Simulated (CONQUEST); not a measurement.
Band-structure run, with input and output: KCl

KCl (4 atoms in the cell), computed with Kohn-Sham DFT of a periodic cell, LDA-PZ, PseudoDojo NC LDA, no spin polarisation (CONQUEST 1.3).

The structure derives from an entry of the Crystallography Open Database. It belongs to a series of runs on one base structure; here: atoms moved at random by about 0.1 A.

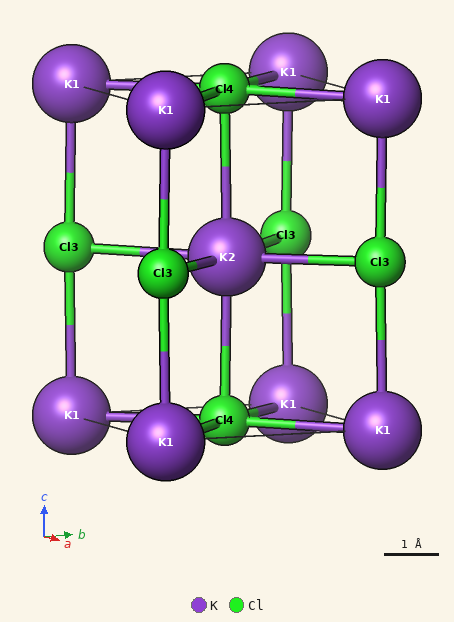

*The structure (ball-and-stick view of the cell of the calculation, seen slightly off an axis; atoms are numbered from 1 in the order of the input).*

**Input file**
```
IO.Title KCl
IO.Coordinates coords.dat
IO.FractionalAtomicCoords T
IO.Iprint 2
IO.Iprint_init 1
General.NumberOfSpecies 2
General.PseudopotentialType hamann
General.FunctionalType 1
General.DifferentFunctional T
AtomMove.TypeOfRun static
AtomMove.FullStress T
Grid.GridCutoff 120
DM.SolutionMethod diagon
Diag.MPMesh F
Diag.kT 0.00183747
minE.SCTolerance 1e-6
SC.MaxIters 100
minE.SelfConsistent F
General.LoadRho T
Diag.KspaceLines T
Diag.NumKptLines 9
Diag.NumKpts 10
IO.writeDOS T
%block ChemicalSpeciesLabel
1 39.100 K
2 35.450 Cl
%endblock
%block Diag.KpointLines
0.000000 0.000000 0.000000
0.000000 0.500000 0.000000
0.000000 0.500000 0.000000
0.500000 0.500000 0.000000
0.500000 0.500000 0.000000
0.000000 0.000000 0.000000
0.000000 0.000000 0.000000
0.000000 0.000000 0.500000
0.000000 0.000000 0.500000
0.000000 0.500000 0.500000
0.000000 0.500000 0.500000
0.500000 0.500000 0.500000
0.500000 0.500000 0.500000
0.000000 0.000000 0.500000
0.000000 0.500000 0.000000
0.000000 0.500000 0.500000
0.500000 0.500000 0.000000
0.500000 0.500000 0.500000
%endblock
```

Launched with:
```bash
Conquest (self-consistent run, then this one in the same folder)
```

**The program's output**
```
Simulation cell dimensions:     8.4089 a0 x     8.4089 a0 x    11.8919 a0

      Atomic coordinates (a0)
         Atom         X         Y         Z  Species
            1    0.0778    0.1129   11.8604        1
            2    4.2822    4.3174    5.9144        1
            3    0.0906    0.0124    6.0114        2
            4    4.2950    4.2168    0.0655        2
    Using
        This calculation includes non-local pseudopotentials,
         with a maximum core radius of     11.52907648

    Job title: KCl
    Job to be run: static calculation

    Ground state search:
      Support functions represented with PAO basis
      1:1 PAO to SF mapping
      Non-spin-polarised electrons
      Solving for the K matrix using diagonalisation
      Using Fermi-Dirac smearing

    Integration grid size:     48 x   48 x   60

    Integration grid spacing:  0.175 a0 x 0.175 a0 x 0.198 a0

    Number of species:  2
    --------------------------------------------------------
    |   #  mass (au)  Charge (e)  SF Rad (a0)  NSF  Label  |
    --------------------------------------------------------
    |   1     39.100       9.000       11.892   14  K      |
    |   2     35.450       7.000        5.946   13  Cl     |
    --------------------------------------------------------

    The functional used will be LDA PZ81

           radial cut-off to be used is taken to be max PAO cut-off radius for this species:   11.529076

           greatest ang. mom. for making density from PAOs:  2

           radial cut-off to be used is taken to be max PAO cut-off radius for this species:    5.590663

           greatest ang. mom. for making density from PAOs:  2
    Minimum blocs/proc is     2160. Maximum blocs/proc is     2160
    set_atom_dens: In set_atomic_density, electrons :      32.000000000000
 matrix_size & matrix_size_padH =           54          54

    Screened ion int: energy:     -70.408581491197 Ha

          Harris-Foulkes Energy            :       -92.895497152926254 Ha
          (TS=0 as O(N) or entropic contribution is negligible)
          DFT Total Energy                 :       -92.806228062178590 Ha
          Total number of electrons        :        31.999973589136662
      | Number of electrons      =        31.999974
      |* band energy as 2Tr[K.H] =       -20.746219038327460 Ha
      |  screened ion-ion energy =       -70.408581491197424 Ha
      |  Ha correction           =        -0.020860231091065 Ha
      |  XC correction           =        -1.719836392310311 Ha
      |* Harris-Foulkes energy   =       -92.895497152926254 Ha
      |* DFT total energy        =       -92.806228062178590 Ha
      |  estimated accuracy      =        -0.089269090747663 Ha
    get_E_and_F: Change in energy during last step of electronic optimisation:  0.00000E+00

    BIBLIOGRAPHY: Please consider citing the following references in the conquest.bib file

    CONQUEST:         Bowler2002pt, Miyazaki2004, Nakata2020
    Basis:            Bowler2019
    DM:               Bowler:2006xr
    Pseudopotentials: Hamann2013, Bowler2019
    XC functional:    Perdew1981

    Warnings written to file Conquest_warnings; please check
```

**File coords.dat**
```
    8.4088665504     0.0000000000     0.0000000000
    0.0000000000     8.4088665504     0.0000000000
    0.0000000000     0.0000000000    11.8919331187
4
  0.0092530000   0.0134290000   0.9973470000 1 T T T
  0.5092530000   0.5134290000   0.4973470000 1 T T T
  0.0107750000   0.0014710000   0.5055040000 2 T T T
  0.5107750000   0.5014710000   0.0055040000 2 T T T
```

**Results in brief**

| quantity | value |
| --- | --- |
| outcome | converged |
| space group (tolerance 0.01 Å) | P1 (1) |
| electrons treated | 32 |
| Fermi energy of the self-consistent step | −5.497 eV |
| gap on the band path | 4.82 eV |
| hardware | 1 thread of Intel Xeon @ 2.50GHz (Skylake/Cascade Lake), 64 GiB of memory available, shared host |
| wall time | 21 s |
| peak memory | 0.73 GiB |

**Remarks**

Further notes kept with the run: read_and_write: Functional in input file differs to pseudopotential but proceeding: 1 -1012.
